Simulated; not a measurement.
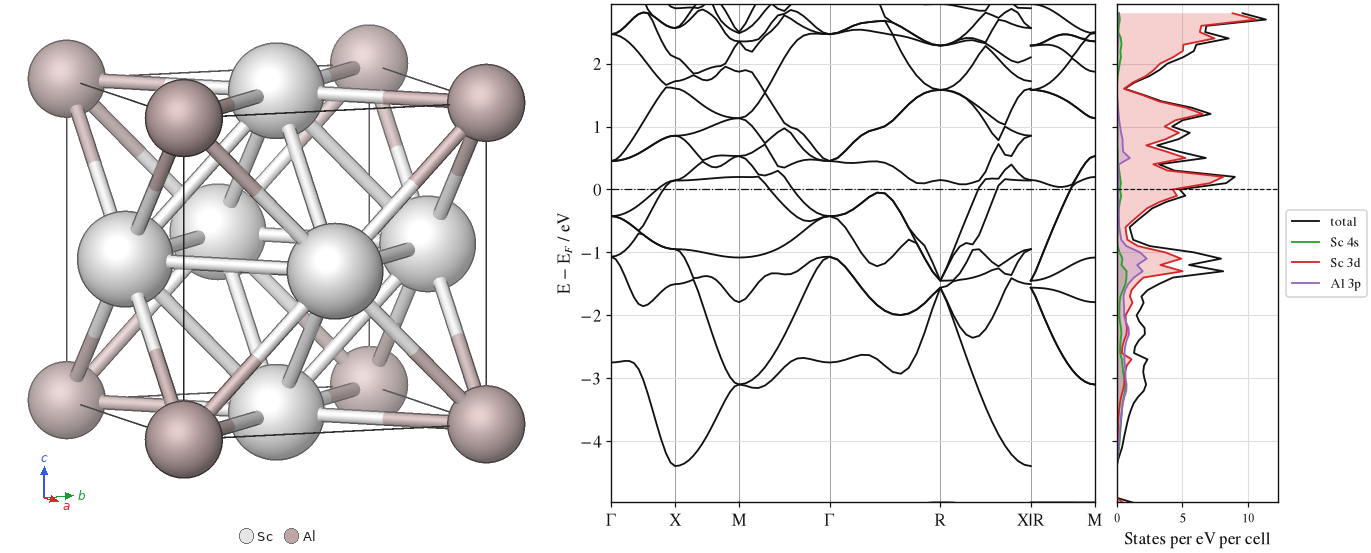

Describe the figure.

Band structure and density of states of Sc₃Al, space group Pm-3m (No. 221), 4 atoms in the cell, beside the structure. Level of theory: DFT r2SCAN, scalar-relativistic, plane waves, PAW, no spin polarisation, 10×10×10 k mesh, 500 eV cutoff. Energies are counted from the Fermi level. The partial curves are projected on Löwdin-orthogonalised atomic shells.

A metal: 2 bands cross the Fermi level along this path. At M the nearest levels lie 1.08 eV below and 0.20 eV above the Fermi level. The density of states at the Fermi level isn't well fixed here: it changes fast, and within 0.3 eV it runs from 2.7 to 9 per eV and cell.

The run has no spin polarisation, and a density of states this high at the Fermi level may favour a magnetic state.

Cost: the r2SCAN single point behind this (4 atoms in its input) took 74 s of wall time on one thread of Intel Xeon Platinum 8259CL (Skylake/Cascade Lake), with a peak memory of 0.64 GiB. The host was shared, and the program was a development build.
